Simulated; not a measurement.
## Ga: field-gradient calculation

System: Ga (I4/mmm, 1 atom in the cell).
Method: DFT, PBEsol, PAW with the program's default frozen-core files, scalar-relativistic, no spin polarisation.

The structure derives from an entry of the Crystallography Open Database. It belongs to a series of runs on one base structure; here: zz strain of -2 %, PAW files. Figures and captions count atoms from 1; the log counts them from 0 in places.

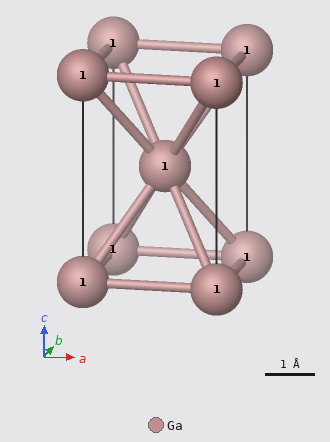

Fig. 1: The structure as given in the input (ball-and-stick view of the cell 2 times as large as that of the calculation, set on its symmetry axes, seen slightly off an axis; atoms are numbered from 1 in the order of the input). Near neighbours in the crystal (not all of them lie inside the picture): Ga has 12 Ga at 2.81 to 2.95 Å.

**Results in brief**

- outcome: converged
- space group (tolerance 0.01 Å): I4/mmm (139)
- electrons treated: 13
- free energy: −3743.1858 eV
- Fermi energy: 10.868 eV
- pressure: 1.73 GPa
- field gradient V_zz (10²¹ V/m²): Ga 1.81
- largest force (length of the vector): under 0.001 eV/Å
- hardware: 1 thread of Arm Neoverse V1, 112 GiB of memory available, shared host
- wall time: 6.5 s
- peak memory: 0.38 GiB

**Input file**
```yaml
crystal:
  lattice:
    - [-1.404, 1.404, 2.18442]
    - [1.404, -1.404, 2.18442]
    - [1.404, 1.404, -2.18442]
  atoms:
    - { symbol: Ga, position: [0.0, 0.0, 0.0] }
kpoints:
  mp_grid: { grid: [16, 16, 16] }
scf:
  occupations: { method: fermi_dirac, width: 0.03 }
hamiltonian:
  xc: pbesol
  pseudopotentials: { kind: paw }
output:
  forces: true
  stress: true
  eigenvalues: true
  efg: { contact_densities: true }
  write_density: true
  write_potential: true
  elf: true
  volumetric_format: npy
```

Launch command:
```bash
dft run input.yaml --threads 1 --pin off --max-ram 3072MiB --backend cpu --events-out ev --progress --plain --runs-dir out
```

**The program's output**
```
Engine: dft, aarch64-unknown-linux-gnu
Pseudopotentials: kind: paw
Pseudopotential: Ga, paw, valence charge 13, recommended cutoff 420 eV (normal), Ga.paw
Functional definition: PBEsol
  exchange = pbesol_x
  correlation = pbesol_c
Crystal: 1 atoms, lattice volume = 17.224 Å³
Basis set: ecut = 420 eV, 339 PW (Γ), exchange–correlation on 40×40×40 points (8 copies of the dense FFT grid, shifted against one another)
Bands: 11, of which v1, the nominal top of the filled ones, is band 7 counted from 1 (6 counted from 0)
Symmetry: 16 space group operations
Space group: I4/mmm (ITA 139), of the structure as read, at distance tolerance 2.6e-5 Å
k-points: 349 of 4096
Non-local potential: Ga, projectors of the file, l = 0: 2, l = 1: 2, l = 2: 3, l = 3: 1
PAW form: soft (Blöchl's): semilocal exchange-correlation on the pseudo side does not see the compensation charge
PAW frozen core: Ga, regenerated for the run's functional, and the local potential with it (the file was generated under x = pbe(κ = 0.804, μ = 0.2195149727645171), c = pbe(β = 0.06672455060314922))
PAW one-centre angular grid: Ga, 590 points (default); XC on 64 Gauss nodes
Initial density: superposition of atomic densities (neutral atoms: chi_scale 0, normalization atom), corrected by the library's trained network
Initial wavefunctions: pseudopotential atomic-orbital guess
Functional: x = pbesol(κ = 0.804, μ = 0.12345679012345678), c = pbesol(β = 0.046)
SCF iter   1: F=—  HF=-3743.186300 eV  |F-HF|=—  |Δ(HF+E_count)|=         —  Δρ=2.03e-3  dr2=3.35e-4  ethr=1.77e-3  ⟨swp⟩=5.4  Hψ=22791  notcnv=0
preconditioner: auto → none  [metal: Δε(μ)=0.075 eV  Ē_g=22.097 eV  σ=0.030 eV  W_gap=0.44  n_scr=0 (ndim 8)  ℏωp=32.3 eV  f_vac=0.000  D(μ)=0.23/eV (n_scr^D=0)]
SCF iter   2: F=—  HF=-3743.185819 eV  |F-HF|=—  |Δ(HF+E_count)|=   4.81e-4  Δρ=5.86e-4  dr2=2.24e-5  ethr=2.57e-6  ⟨swp⟩=2.0  Hψ=10278  notcnv=0  defer=142
SCF iter   3: F=—  HF=-3743.185834 eV  |F-HF|=—  |Δ(HF+E_count)|=   1.43e-5  Δρ=2.91e-4  dr2=5.21e-6  ethr=1.72e-7  ⟨swp⟩=1.0  Hψ=3685  notcnv=0  defer=142
iter 4 did not close the SCF: its close was put off for the readings that it lacked (scf_convergence_deferred on its scf_iter line)
SCF iter   4: F=-3743.185838 eV  HF=-3743.185838 eV  |F-HF|=5.13e-9  |Δ(HF+E_count)|=   4.77e-6  Δρ=6.45e-6  dr2=7.11e-9  ethr=4.01e-8  ⟨swp⟩=2.0  Hψ=4121  notcnv=0  defer=142
iter 5 did not close the SCF: its close was put off for the readings that it lacked (scf_convergence_deferred on its scf_iter line)
SCF iter   5: F=-3743.185838 eV  HF=-3743.185838 eV  |F-HF|=2.06e-9  |Δ(HF+E_count)|=  2.33e-10  Δρ=4.21e-6  dr2=1.48e-9  ethr=5.47e-11  ⟨swp⟩=2.0  Hψ=5955  notcnv=0  defer=142
SCF iter   6: F=-3743.185838 eV  HF=-3743.185838 eV  |F-HF|=4.55e-12  |Δ(HF+E_count)|=  7.76e-10  Δρ=1.48e-7  dr2=2.34e-12  ethr=1.14e-11  ⟨swp⟩=4.9  Hψ=19127  notcnv=0
SCF 1 converged in 6 iterations: F = -3743.185838 eV  dr2 = 2.34e-12
  greatest PAW one-centre occupation: 0.994 electrons in one spin orbital (limit 2), on the Ga atom at site 0 (counted from 0), in its partial waves of l = 2
```

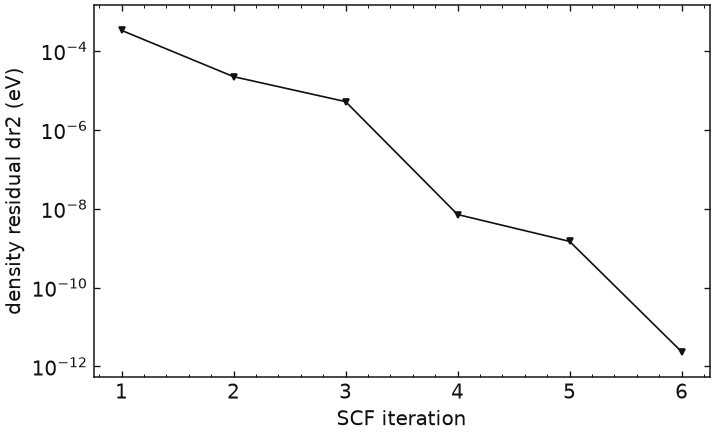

Fig. 2: Convergence of the self-consistent field: density residual dr2 against the SCF iteration. The residual falls at every step.

```
SCF converged after 6 iterations
Free energy (F): -3743.185838 eV
Harris-Foulkes:  -3743.185838 eV  (|F-HF|=4.55e-12)
Internal energy: -3743.185148 eV  (E = F + TS)
E sigma→0 (E₀):  -3743.185493 eV
Entropy (-TS):   -0.000690 eV (-0.690 meV/atom)
Fermi energy:    10.867935 eV
--- Per-component energies (eV) ---
  E_band       = -21.635024
  E_kinetic    = 115.680420
  E_local      = -1718.073631  (includes V_loc(G=0)·N_el)
  E_nonlocal   = 423.477041
  E_hartree    = 810.983832
  E_xc         = -69.391678
  E_vxc        = -59.035054  (∫ρ·V_xc dr)
  E_paw        = -1946.206530  (= ΣΔE_a)
  E_vpaw       = -405.651263  (= ΣTr[D̂ρ^β])
  E_aug_tail   = -0.000117  (compensation charges beyond the density's cutoff)
  E_ewald      = -1360.517463
  E_core_change = 0.862978  (= ΣΔE_core)
  E_smearing   = -0.000690  (= −TS)
  E_closure    = -0.000000  (closes the sum)
  Σ components = -3743.185838   (vs F -3743.185838, Δ=0.00e0)
--- Forces (eV/Å), atoms counted from 1 ---
  atom   1  Ga     0.00000000     0.00000000     0.00000000
  max |Σ_I F_I| component: 4.93e-32 eV/Å
--- Stress (GPa, compression-positive) ---
        1.705671      -0.000000      -0.000000
       -0.000000       1.705671       0.000000
       -0.000000       0.000000       1.791912
  P = ⅓ Tr σ = 1.7344 GPa (17.344 kbar)
--- PAW observables at the nuclei: V_zz in 10²¹ V/m², potentials from the cell's mean, atoms counted from 1 ---
  atom   1  Ga V_zz =    +1.805110   η = 0.0000   by run symmetry: allowed
            electrostatic potential = -4134.387375 V   contact ρ = 187073.092680 e/Å³
--- Band table (eV; the first three rows and the last of 349) ---
  k-point 0: bands = ["-4.1750", "-4.0616", "-4.0616", "-4.0119", "-3.8921", "-0.9262", "24.0701", "24.0701", "24.1784", "27.3137", "27.3227"]
  k-point 1: bands = ["-4.1599", "-4.0706", "-4.0539", "-4.0073", "-3.8993", "-0.7743", "22.9010", "23.1891", "23.5613", "25.5360", "28.7251"]
  k-point 2: bands = ["-4.1163", "-4.0961", "-4.0314", "-3.9991", "-3.9186", "-0.3152", "21.0841", "21.5170", "22.4138", "23.8071", "29.0536"]
  k-point 348: bands = ["-4.3371", "-4.2595", "-3.8150", "-3.7993", "-3.7993", "7.2044", "7.3006", "17.2238", "17.2238", "20.4714", "21.3039"]
```

**File v_z.tsv**
```
# z_ang	v_es[eV]	v_tot[eV]
# format = dft-planar-average/11
# xc	pbesol
# density_cutoff_ev	1680
# datasets	Ga=:simpson_from_first_knot:soft:shift=-1252651
# lattice	-1.404000000	1.404000000	2.184420000
# lattice	1.404000000	-1.404000000	2.184420000
# lattice	1.404000000	1.404000000	-2.184420000
# sites	1
# site	31	0.000000000	0.000000000	0.000000000
0.000000	3.570235e0	-8.100814e0
0.147598	3.654304e0	-7.976535e0
0.295197	3.906023e0	-7.603326e0
0.442795	4.323737e0	-6.986513e0
0.590394	4.902152e0	-6.144614e0
0.737992	5.633130e0	-5.108452e0
0.885591	6.498958e0	-3.933363e0
1.033189	7.449872e0	-2.713914e0
1.180788	8.368497e0	-1.594401e0
1.328386	9.068652e0	-7.681356e-1
1.475985	9.339473e0	-4.532947e-1
1.623583	9.068652e0	-7.681356e-1
1.771182	8.368497e0	-1.594401e0
1.918780	7.449872e0	-2.713914e0
2.066379	6.498958e0	-3.933363e0
2.213977	5.633130e0	-5.108452e0
2.361575	4.902152e0	-6.144614e0
2.509174	4.323737e0	-6.986513e0
2.656772	3.906023e0	-7.603326e0
2.804371	3.654304e0	-7.976535e0
```

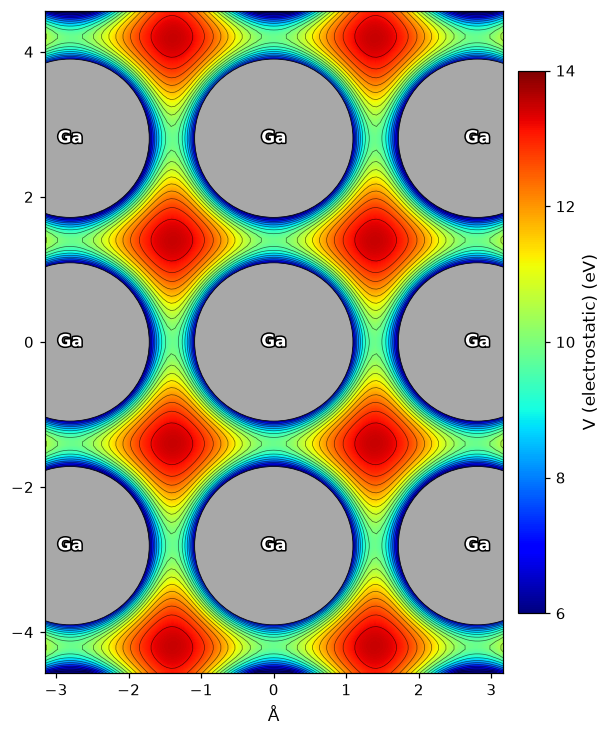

Fig. 3: Electrostatic potential energy of an electron on the (001) plane of the conventional cell. Grey discs, where drawn, cover atomic cores. The section cuts through Ga sites. Outside the cores the potential energy rises away from the atoms and is highest about 2.0 Å from the nearest atoms; outside the discs it spans about 7 eV, and its zero is arbitrary. Core electrons are frozen (PAW), so the fields are smoothed inside the atomic spheres.
